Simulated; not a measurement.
# The substitutional impurity Ru_Si in SiO2 (P3_121) at charge −1, part 2 of 2

How does the lattice of SiO2 (P3_121) respond to Ru_Si at charge −1, and which states lie at the filling edge? The model is a cell of 72 host atoms with 1 Si taken out and 1 Ru put in.

Plane-wave PAW DFT, r2SCAN; relaxation and single points of a defect supercell at fixed charge in a uniform background.

So far: Set-up; Geometry, r2SCAN.

## 3. Levels and charges at this geometry

Level of this step: plane-wave PAW DFT, r2SCAN; single point of a charged defect supercell on the structure relaxed with r2SCAN; PAW set soft_1.

The relaxed structure is kept and the sampling changed to a 2×2×2 shifted mesh. This run also reports how far each state near the gap is spread, and the spin density at the nuclei.

The sampling is now a 2×2×2 shifted mesh.

Input file qm1_M5.point/input.yaml:

```yaml
crystal:
  checkpoint: "../qm1_M5.relax.run"
  host: checkpoint
total_charge: -1
basis:
  ecutwfc: 500
  xc_grid: 2
hamiltonian:
  xc: r2scan
  pseudopotentials: { kind: paw, paw: { folder: soft_1 } }
kpoints:
  mp_grid: { grid: [2, 2, 2], shift: [0.5, 0.5, 0.5] }
magnetization:
  spin_polarized: true
  initial_magnetization: 5
  spin_locking: { lock_magnetization: hard }
scf:
  occupations: { method: fermi_dirac, width: 0.01 }
  max_iter: 80
output:
  forces: true
  eigenvalues: true
  charged_corrections:
    epsilon: [2.49, 2.49, 2.52]
    static_epsilon: [4.64, 4.64, 4.86]
    defect_position: [0.265514, 0.265514, 0.5]
  eigenstates: { localisation: true }
  populations: true
  efg: {}
checkpoint:
  read: "../qm1_M5.relax.run"
  write: "../qm1_M5.point.run"
  compress: false
  write_wavefunctions: false
  write_every: 100000
```

Launch:

```
dft run input.yaml --threads 4 --pin off --max-ram 15073MiB --backend cpu --events-out ev --progress --plain --runs-dir out
```

Numbers of over 12 decimals in the logs are rounded to 6 here.

Log:

```text
[...]
crystal.checkpoint: the structure is that of <dir>, a `relax` run, at its step 7: its result, under r2scan at a charge of -1 e; 72 atoms read, 1 with a starting moment; crystal.structure_sha256 for this input is
Ru: output.efg is read without spin–orbit coupling, which moves field gradients at and beside such atoms by some per cent and up to a factor of two; PAW files take it under magnetization.noncollinear and magnetization.spin_orbit
[...]
Crystal: 72 atoms, lattice volume = 908.797 Å³
Basis set: ecut = 500 eV, 23025 PW (Γ), exchange–correlation on 144×144×160 points (8 copies of the dense FFT grid, shifted against one another)
Bands: 273, of which v1, the nominal top of the filled ones, is band 199 counted from 1 (198 counted from 0)
Symmetry: 1 space group operations
[...]
k-points: 4 of 8 (time reversal used)
[...]
Stability of the state it starts from, as read at its close in the collinear treatment: not read, because the mixer in use, unlike msr1, does not test its closes by its own steps (another_mixer); its run was given moments
Starting moments: Σ|m| = 5 μB on 1 of 72 sites; this step starts from the density that it was given
[...]
SCF iter   5: F=-47959.430345 eV  HF=-47959.430345 eV  |F-HF|=1.28e-8  |Δ(HF+E_count)|=   5.03e-8  Δρ=1.26e-6 (↑1.26e-6 ↓1.25e-6)  dr2=5.10e-8  dr2_τ=5.79e-10  dr2_m=3.18e-10  M=5.000 μB ∫|m|=5.069 μB  ethr=2.52e-11  ⟨swp⟩=7.4  Hψ=7740  notcnv=0
SCF 1 converged in 5 iterations: F = -47959.430345 eV  dr2 = 5.10e-8
[...]
this state was not tested for a lower state beside it, because the mixer in use, unlike msr1, does not test its closes by its own steps (another_mixer; see scf.mixing.algorithm and scf.lower_state_search)
SCF converged after 5 iterations
Magnetization: 5.0000 μB (201.0000 up, 196.0000 down)
Absolute magnetization: 5.0689 μB (∫|ρ↑−ρ↓|, with the PAW one-centre terms)
[...]
Per-site moments (μB) at R_I (Å): [(2.0041061134571374e-5, 0.665158), (0.00472898, 0.652710), (1.7918984259404957e-5, 0.663976), [... 69 left out ...]
Free energy (F): -47959.430345 eV
[...]
Internal energy: -47959.430345 eV  (E = F + TS)
E sigma→0 (E₀):  -47959.430345 eV
Fermi energy:    5.864462 (↑ 7.064825, ↓ 4.799712) eV
[...]
--- Forces (eV/Å), atoms counted from 1 ---
  atom   1  Si     0.00080229    -0.00070729     0.00062354
  atom   2  Si    -0.00223931    -0.00188702    -0.00077471
  [... 1 atom left out ...]
  atom   4  O      0.00149987    -0.00135752     0.00352686
  [... 4 atoms left out ...]
  atom   9  O     -0.00085008    -0.00237545     0.00163674
  atom  10  Ru     0.00105617     0.00402161    -0.00176360
  [... 1 atom left out ...]
  atom  12  Si     0.00063532    -0.00451866    -0.00002497
  [... 1 atom left out ...]
  atom  14  O     -0.00221335    -0.00296300    -0.00182909
  [... 1 atom left out ...]
  atom  16  O     -0.00276504     0.00186060    -0.00339522
  [... 13 atoms left out ...]
  atom  30  Si    -0.00308302    -0.00134410     0.00538743
  [... 1 atom left out ...]
  atom  32  O     -0.00004627    -0.00260806     0.00035293
  [... 5 atoms left out ...]
  atom  38  Si     0.00159349    -0.00334267    -0.00420060
  [... 34 atoms left out ...]
  max |Σ_I F_I| component: 1.43e-3 eV/Å
--- PAW observables at the nuclei: V_zz in 10²¹ V/m², potentials from the cell's mean, atoms counted from 1 ---
  [... 2 lines on atoms farther from the defect left out ...]
  atom   2  Si V_zz =    -2.745733   η = 0.1178   by run symmetry: allowed
            electrostatic potential = -1354.974408 V   contact ρ = 12845.972038 e/Å³   contact ρ_s (e/Å³): all electrons +0.267558, valence +0.265874
  [... 2 lines on atoms farther from the defect left out ...]
  atom   4  O  V_zz =    +4.757997   η = 0.7216   by run symmetry: allowed
[...]
atom   9  O  V_zz =    +4.767326   η = 0.6622   by run symmetry: allowed
[...]
atom  10  Ru V_zz =    +3.532143   η = 0.4695   by run symmetry: allowed
[...]
atom  12  Si V_zz =    -2.744653   η = 0.1188   by run symmetry: allowed
[...]
atom  14  O  V_zz =    +4.760707   η = 0.6645   by run symmetry: allowed
[...]
atom  16  O  V_zz =    +4.754194   η = 0.7230   by run symmetry: allowed
[...]
atom  30  Si V_zz =    -2.413665   η = 0.4673   by run symmetry: allowed
[...]
atom  32  O  V_zz =    +8.814885   η = 0.2059   by run symmetry: allowed
[...]
atom  38  Si V_zz =    -2.414370   η = 0.4661   by run symmetry: allowed
[...]
F Makov-Payne    = n/a  (the rows are of the electrons' constant alone; dft place-levels tells what screens the charge)
[...]
--- Band table (eV; the first three rows and the last of 8) ---
[...]
[... further k-points left out ...]
--- Löwdin populations: 72 sites ---
  site symbol       q [e]    m [muB]
     0     Si      2.2037     0.0001
     1     Si      2.2557     0.0067
  [... 1 atom left out ...]
     3      O      6.8423     0.2612
  [... 4 atoms left out ...]
     8      O      6.8426     0.2661
     9     Ru     14.4129     3.7779
  [... 1 atom left out ...]
    11     Si      2.2557     0.0067
  [... 1 atom left out ...]
    13      O      6.8426     0.2661
  [... 1 atom left out ...]
    15      O      6.8423     0.2612
  [... 13 atoms left out ...]
    29     Si      2.2531     0.0072
  [... 1 atom left out ...]
    31      O      6.7981     0.0006
  [... 5 atoms left out ...]
    37     Si      2.2530     0.0073
  [... 34 atoms left out ...]
  spilling = 0.013305 (of n_electrons = 397.000000)
```

Run time: 4.1 min. Hardware: 4 threads of Arm Neoverse V1, shared host; peak memory 6.3 GiB.

Under r2SCAN at a 2×2×2 shifted mesh the largest force component on this structure is 0.01 eV/Å.

States next to the filling edge at the first k-point, on the run's own zero (eigenstates.tsv). The participation number counts the atoms that a state is spread over, of 72; bands count from 0.

```tsv
spin	band	energy (eV)	occupation	participation	largest share on	share
down	190	2.177	1.00	23.3	O4	0.10
down	191	2.263	1.00	11.5	O9	0.18
down	192	2.361	1.00	10.5	O16	0.20
down	193	2.531	1.00	8.1	O14	0.24
down	194	2.614	1.00	7.3	O9	0.26
down	195	2.876	1.00	5.3	O4	0.29
down	196	6.721	0.00	1.7	Ru10	0.75
down	197	6.838	0.00	1.8	Ru10	0.74
down	198	7.640	0.00	2.0	Ru10	0.70
down	199	7.793	0.00	2.1	Ru10	0.68
down	200	7.961	0.00	2.1	Ru10	0.68
up	195	2.496	1.00	6.8	O4	0.25
up	196	3.559	1.00	3.8	Ru10	0.46
up	197	3.822	1.00	4.2	Ru10	0.43
up	198	4.600	1.00	3.1	Ru10	0.54
up	199	4.928	1.00	3.4	Ru10	0.50
up	200	5.006	1.00	3.2	Ru10	0.53
up	201	9.542	0.00	61.0	Ru10	0.04
up	202	10.177	0.00	43.6	Ru10	0.07
up	203	10.369	0.00	56.6	O49	0.03
up	204	10.497	0.00	60.7	O5	0.03
up	205	10.945	0.00	54.4	Ru10	0.04
```

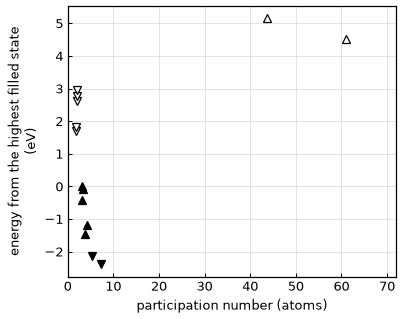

States next to the filling edge at the first k-point: energy against spread. Filled marks are occupied, open marks empty; triangles up and down are the spins.

Under r2SCAN at the first k-point of a 2×2×2 shifted mesh, the highest filled state is spin up, spread over 3 of 72 atoms, and the lowest empty one, 1.71 eV above it, is spin down, spread over 2 of 72 atoms.

Löwdin populations of the atoms near the centre, and their excess over far atoms of the same element, which can also hold differences between inequivalent host sites (the log counts sites from 0):

```tsv
atom	distance from the centre (Å)	electrons	excess
Ru10	0.20	14.413	-
O16	1.90	6.842	0.047
O4	1.90	6.842	0.047
O9	2.11	6.843	0.047
O14	2.12	6.843	0.047
Si12	3.08	2.256	0.050
Si2	3.09	2.256	0.050
Si38	3.27	2.253	0.047
```

The largest moments in the atoms' spheres: Ru10 2.83, O9 0.19, O14 0.19, O4 0.19, O16 0.19, O40 0.01 μB.

Contact couplings A = (2/3) μ0 ge μB gN μN ρs / (2S h), for each element's most abundant magnetic isotope:

```tsv
atom	isotope	distance from the centre (Å)	contact spin density (e/Å³)	A (MHz)
Ru10	101Ru	0.20	-13.1	89.7
O4	17O	1.90	1.25	-22.5
O9	17O	2.11	1.25	-22.4
O16	17O	1.90	1.25	-22.4
O14	17O	2.12	1.25	-22.4
Si38	29Si	3.27	0.271	-7.2
Si30	29Si	3.28	0.271	-7.1
Si2	29Si	3.09	0.268	-7.0
Si12	29Si	3.08	0.267	-7.0
O44	17O	4.30	0.0775	-1.4
```

## 4. Results

```
charge                                                                 : −1
total moment                                                           : 5.00 μB, locked in the input
energy over the lowest state of this charge, uncorrected               : 0.20 eV
energy gained in the first finished relaxation of this state as set up : 13.76 eV, from the randomly displaced start
largest displacement from the ideal sites                              : 0.55 Å
neighbours of Ru10                                                     : O 1.99, O 1.99, O 2.01, O 2.01, Si 3.19, Si 3.19, Si 3.21, Si 3.21 Å
move of Ru10 off its site                                              : 0.20 Å
highest filled state at the first k-point                              : spin up, spread over 3 of 72 atoms
lowest empty state at the first k-point                                : 1.71 eV above it, spin down, spread over 2 of 72 atoms
largest moment in an atom's sphere                                     : 2.83 μB on Ru10
largest contact hyperfine coupling                                     : 90 MHz (101Ru, Ru10)
```

In words: At charge −1 the cell relaxes by 13.76 eV from its start (a figure that depends in part on that start) in its first finished relaxation; after the last one (r2SCAN) atoms stand up to 0.55 Å from the ideal sites; at the first k-point the highest filled state is spread over 3 of 72 atoms and the lowest empty one lies 1.71 eV above it. Another run of this charge, with another spin or start, lies 0.20 eV lower under r2SCAN at a 2×2×2 shifted mesh, so this is not the ground state. The energy fell by 13.760 eV from the randomly displaced start; against the sites as typed, O14 ends farthest off, by 0.55 Å, once the mean shift is taken out. Keep in mind: r2SCAN makes the gap too small and tends to spread out bound carriers; spin–orbit coupling, which can matter with heavy atoms, is left out.

[Logs are printed without paths, hosts, clocks, repeated set-up lines and the standing remarks that a program may print on its own settings, such as how far it seeks lower states.]

[Hosts, paths, dates, database ids (printed as entryN), source tags and the programs' standing remarks are cut or masked in the printed files.]

[A defect's name tells the site on which it was built; relaxed atoms can leave that site.]

[For some hosts the program warned that the k-mesh of the response run may be too coarse for force constants and the static dielectric constant; such warnings are not shown here.]
